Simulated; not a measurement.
**AlSi (doublet): one geometry, many settings at distance Si1–Al2 = 3.828 Å**

What do other methods and options give for AlSi (doublet) at this geometry, and how long do they take?

Method: the settings change from run to run; program: unnamed code, Gaussian basis.

30 further runs of the same task are left out: 6 for a known fault of the program, 17 that didn't finish, 7 set aside as unsound or not needed.

### 1 What is computed

The geometry derives from a PBE0/def2-TZVP stationary point (not a proven minimum). One bond is set to the value named and the two fragments are kept rigid.

2 atoms, charge 0, spin multiplicity 2.

Atoms are counted from 1 here; the program's logs count them from 0.

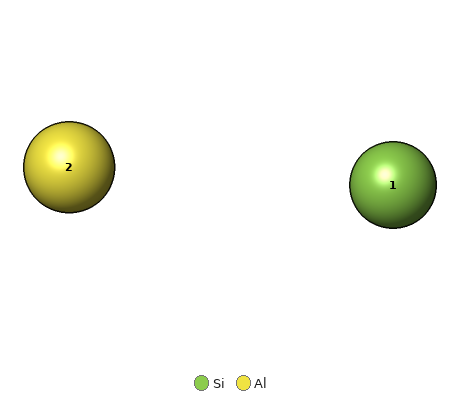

The geometry (silicon green, aluminium yellow); atoms are numbered from 1 in the order of the file.

Coordinates:

```xyz
2

Si    0.0000    0.0000    0.0000
Al    0.0000    0.0000    3.8280
```

### 2 CCSD(T) on ROHF/def2-SVP

in.yaml

```yaml
crystal:
  periodic: [false, false, false]
  atoms:
    - {symbol: Si, position_ang: [0.000000, 0.000000, 0.000000]}
    - {symbol: Al, position_ang: [0.000000, 0.000000, 3.828000]}
basis:
  gaussian: {orbitals: def2-SVP, point_charges: [{charge: -1.00, position_ang: [3.588, -0.330, 0.861]}]}
magnetization: {spin_polarized: false, initial_magnetization: 1}
correlation: {method: ccsd_t, electrons: outside_noble_gas}
```

Command:

```bash
$ dft run in.yaml --threads 1 --pin off --events-out ev --progress --plain --max-ram 2393MiB
```

Log, shortened:

```text
Functional definition: HF
  name "HF"
  cite "Fock, Z. Phys. 61, 126 (1930) doi:10.1007/BF01340294"
  parent pbe
[...]
324 factors; integrals over basis functions are off by at most 2.4e-4 eV
[...]
mean field -14436.37793103 eV, -530.5271036371 hartree, gradient 4.4e-6 eV, S^2 0.750000; 20 other end points of the search recorded, 0 dependent functions left out
[...]
determinant -14436.37793103 eV, -530.5271036371 hartree, with singles and doubles -14440.22581767 eV, -530.6685108628 hartree
determinant -14435.99369954 eV, -530.5129833902 hartree, with singles and doubles -14439.87036546 eV, -530.6554482349 hartree
determinant -14435.88362675 eV, -530.5089382896 hartree, with singles and doubles -14439.32763072 eV, -530.6355031013 hartree
determinant -14435.73695537 eV, -530.5035482160 hartree, with singles and doubles -14439.24105019 eV, -530.6323213254 hartree
determinant -14435.69579963 eV, -530.5020357704 hartree, with singles and doubles -14439.12836724 eV, -530.6281803033 hartree
determinant -14435.65124100 eV, -530.5003982709 hartree, with singles and doubles -14439.56157044 eV, -530.6441002273 hartree
determinant -14435.41888023 eV, -530.4918591700 hartree, with singles and doubles -14438.90346866 eV, -530.6199154330 hartree
determinant -14435.33832693 eV, -530.4888988908 hartree, with singles and doubles -14438.81637730 eV, -530.6167148846 hartree
determinant -14434.93797067 eV, -530.4741860698 hartree, with singles and doubles -14438.58320654 eV, -530.6081460171 hartree
determinant -14434.76119615 eV, -530.4676897260 hartree, with singles and doubles -14438.50152556 eV, -530.6051442963 hartree
determinant -14434.55986590 eV, -530.4602909758 hartree, with singles and doubles -14439.06394921 eV, -530.6258129844 hartree
determinant -14434.26214383 eV, -530.4493498915 hartree, with singles and doubles -14438.92003586 eV, -530.6205242665 hartree
determinant -14436.37793103 eV, -530.5271036371 hartree, with singles and doubles -14440.24127549 eV, -530.6690789273 hartree
determinant -14435.99369954 eV, -530.5129833902 hartree, with singles and doubles -14439.88586731 eV, -530.6560179176 hartree
[...]
determinant -14435.98614292 eV, -530.5127056894 hartree, with singles and doubles -14440.22041489 eV, -530.6683123142 hartree
determinant -14435.98614292 eV, -530.5127056894 hartree, with singles and doubles -14440.24411540 eV, -530.6691832918 hartree
unrestricted determinant -14437.38757786 eV, -530.5642074736 hartree, S^2 1.7739
10 core orbitals not correlated: weight in the atoms' cores, before any rotation towards them, 1.000 or more for the frozen orbitals, at most 0.000 for the correlated occupied ones
reference -14436.37793103 eV, -530.5271036371 hartree; 4, 3 occupied and 22, 23 virtual orbitals, 324 factors
second order -2.61871566 eV of doubles, -0.05953507 eV of singles
cycle   1  -3.86334269 eV  change    1.8e-6 eV  update   6.6e-6
cycle   2  -3.86333919 eV  change    3.5e-6 eV  update   6.1e-6
perturbative correction -0.20040880 eV, -0.0073648874 hartree
Total energy: -14440.44167902 eV, -530.6764436211 hartree
```

It took 14 s on 1 thread of Arm Neoverse N1, shared host.

From the report: correlation -4.0637 eV; T1 0.081; largest double amplitude 0.27.

### 3 NEVPT2(1,5)/cc-pVDZ

in.yaml

```yaml
crystal:
  periodic: [false, false, false]
  atoms:
    - {symbol: Si, position_ang: [0.000000, 0.000000, 0.000000]}
    - {symbol: Al, position_ang: [0.000000, 0.000000, 3.828000]}
basis:
  gaussian: {orbitals: cc-pVDZ}
magnetization: {spin_polarized: false, initial_magnetization: 1}
correlation: {method: sc_nevpt2, electrons: outside_noble_gas, active_space: {window: {electrons: 1, orbitals: 5}}}
```

Launched as before.

Log, shortened:

```text
Functional definition: HF
  name "HF"
  cite "Fock, Z. Phys. 61, 126 (1930) doi:10.1007/BF01340294"
  parent pbe
[...]
367 factors; integrals over basis functions are off by at most 6.5e-4 eV
[...]
mean field -14440.94936181 eV, -530.6951006194 hartree, gradient 2.8e-6 eV, S^2 0.750000; 15 other end points of the search recorded, 0 dependent functions left out
reference -14440.94936181 eV, -530.6951006194 hartree; 14, 13 occupied and 22, 23 virtual orbitals, 367 factors
state -14440.94936181 eV, -530.6951006194 hartree
state -14440.94936181 eV, -530.6951006194 hartree; corrected -14443.66020000 eV, -530.7947220854 hartree
state -14440.25863380 eV, -530.6697168333 hartree
state -14440.25863380 eV, -530.6697168333 hartree; corrected -14442.79991376 eV, -530.7631071492 hartree
state -14440.94936181 eV, -530.6951006194 hartree; corrected -14443.66020000 eV, -530.7947220854 hartree
WARN: 4 active orbitals are nearly empty or full. The corrections depend on them more than the energy does, and are more stable in an active space without them
Total energy: -14443.66020000 eV, -530.7947220854 hartree
```

It took 4.5 s on 1 thread of Arm Neoverse N1, shared host.

From the report: 2 determinants; active occupations 1.00, 0.00, 0.00, 0.00, 0.00. The report marks this result as in doubt.

### 4 MRCISD+Q(5,3)/cc-pVDZ

in.yaml, as its differences from that of step 3:

```diff
@@ -8,2 +8,2 @@
 magnetization: {spin_polarized: false, initial_magnetization: 1}
-correlation: {method: sc_nevpt2, electrons: outside_noble_gas, active_space: {window: {electrons: 1, orbitals: 5}}}
+correlation: {method: fic_mrcisd_q, electrons: outside_noble_gas, active_space: {window: {electrons: 5, orbitals: 3}}}
```

The command is unchanged.

Log:

```text
Functional definition: HF
  name "HF"
  cite "Fock, Z. Phys. 61, 126 (1930) doi:10.1007/BF01340294"
  parent pbe
  exchange = exact_x
  correlation = 0
367 factors; integrals over basis functions are off by at most 6.5e-4 eV
mean field evaluation 1: about -14440.3337 eV, gradient 6.4e0 eV
mean field evaluation 2: about -14440.3440 eV, gradient 6.5e0 eV
mean field evaluation 4: about -14440.8933 eV, gradient 1.7e0 eV
mean field evaluation 8: about -14440.9491 eV, gradient 1.2e-1 eV
mean field evaluation 16: about -14433.4786 eV, gradient 1.4e1 eV
mean field evaluation 32: about -14436.9424 eV, gradient 1.2e1 eV
mean field evaluation 64: about -14440.1765 eV, gradient 4.0e-5 eV
mean field evaluation 96: about -14439.6654 eV, gradient 8.1e-1 eV
mean field evaluation 128: about -14440.9413 eV, gradient 5.3e-1 eV
mean field evaluation 160: about -14439.9658 eV, gradient 3.3e-1 eV
mean field evaluation 192: about -14440.3337 eV, gradient 6.4e0 eV
mean field -14440.94936181 eV, -530.6951006194 hartree, gradient 2.8e-6 eV, S^2 0.750000; 15 other end points of the search recorded, 0 dependent functions left out
reference -14440.94936181 eV, -530.6951006194 hartree; 14, 13 occupied and 22, 23 virtual orbitals, 367 factors
state -14440.94936181 eV, -530.6951006194 hartree
contracted CI cycle   1: correlation 0.00000000 eV, 0.0000000000 hartree, residual 9.87e0 eV
contracted CI cycle   2: correlation -3.31263472 eV, -0.1217370807 hartree, residual 2.19e0 eV
contracted CI cycle   3: correlation -3.55038916 eV, -0.1304743951 hartree, residual 8.27e-1 eV
contracted CI cycle   4: correlation -3.58311498 eV, -0.1316770469 hartree, residual 3.21e-1 eV
contracted CI cycle   5: correlation -3.58722833 eV, -0.1318282098 hartree, residual 1.41e-1 eV
contracted CI cycle   6: correlation -3.58796917 eV, -0.1318554350 hartree, residual 5.65e-2 eV
contracted CI cycle   7: correlation -3.58809859 eV, -0.1318601910 hartree, residual 2.80e-2 eV
contracted CI cycle   8: correlation -3.58813937 eV, -0.1318616896 hartree, residual 1.78e-2 eV
contracted CI cycle   9: correlation -3.58815929 eV, -0.1318624217 hartree, residual 1.20e-2 eV
contracted CI cycle  10: correlation -3.58816655 eV, -0.1318626886 hartree, residual 6.26e-3 eV
contracted CI cycle  11: correlation -3.58816836 eV, -0.1318627551 hartree, residual 2.62e-3 eV
contracted CI cycle  12: correlation -3.58816864 eV, -0.1318627653 hartree, residual 9.43e-4 eV
contracted CI cycle  13: correlation -3.58816868 eV, -0.1318627668 hartree, residual 4.33e-4 eV
state -14440.94936181 eV, -530.6951006194 hartree; corrected -14445.21366105 eV, -530.8518107262 hartree
state -14440.25863380 eV, -530.6697168333 hartree
contracted CI cycle   1: correlation 0.00000000 eV, 0.0000000000 hartree, residual 9.73e0 eV
contracted CI cycle   2: correlation -3.13993488 eV, -0.1153904786 hartree, residual 2.00e0 eV
contracted CI cycle   3: correlation -3.31454710 eV, -0.1218073592 hartree, residual 7.67e-1 eV
contracted CI cycle   4: correlation -3.34836273 eV, -0.1230500608 hartree, residual 5.04e-1 eV
contracted CI cycle   5: correlation -3.36780458 eV, -0.1237645357 hartree, residual 4.20e-1 eV
contracted CI cycle   6: correlation -3.37842879 eV, -0.1241549682 hartree, residual 2.72e-1 eV
contracted CI cycle   7: correlation -3.38166649 eV, -0.1242739513 hartree, residual 1.34e-1 eV
contracted CI cycle   8: correlation -3.38249824 eV, -0.1243045176 hartree, residual 6.60e-2 eV
contracted CI cycle   9: correlation -3.38276238 eV, -0.1243142245 hartree, residual 4.69e-2 eV
contracted CI cycle  10: correlation -3.38292411 eV, -0.1243201680 hartree, residual 3.44e-2 eV
contracted CI cycle  11: correlation -3.38297633 eV, -0.1243220869 hartree, residual 1.47e-2 eV
contracted CI cycle  12: correlation -3.38298590 eV, -0.1243224387 hartree, residual 6.55e-3 eV
contracted CI cycle  13: correlation -3.38298900 eV, -0.1243225527 hartree, residual 5.19e-3 eV
contracted CI cycle  14: correlation -3.38299064 eV, -0.1243226128 hartree, residual 3.37e-3 eV
contracted CI cycle  15: correlation -3.38299120 eV, -0.1243226335 hartree, residual 1.78e-3 eV
contracted CI cycle  16: correlation -3.38299138 eV, -0.1243226402 hartree, residual 1.08e-3 eV
contracted CI cycle  17: correlation -3.38299145 eV, -0.1243226429 hartree, residual 6.99e-4 eV
contracted CI cycle  18: correlation -3.38299148 eV, -0.1243226439 hartree, residual 4.47e-4 eV
contracted CI cycle  19: correlation -3.38299149 eV, -0.1243226443 hartree, residual 2.64e-4 eV
contracted CI cycle  20: correlation -3.38299150 eV, -0.1243226444 hartree, residual 1.37e-4 eV
state -14440.25863380 eV, -530.6697168333 hartree; corrected -14444.27920560 eV, -530.8174701219 hartree
state -14440.94936181 eV, -530.6951006194 hartree; corrected -14445.21366105 eV, -530.8518107262 hartree
WARN: 2 active orbitals are nearly empty or full. The corrections depend on them more than the energy does, and are more stable in an active space without them
Total energy: -14445.21366105 eV, -530.8518107262 hartree
```

Wall time 6.5 s (1 thread of Arm Neoverse N1, shared host).

From the report: 1 determinant; active occupations 2.00, 2.00, 1.00. The report marks this result as in doubt.

(Part 1 of 2 ends here.)
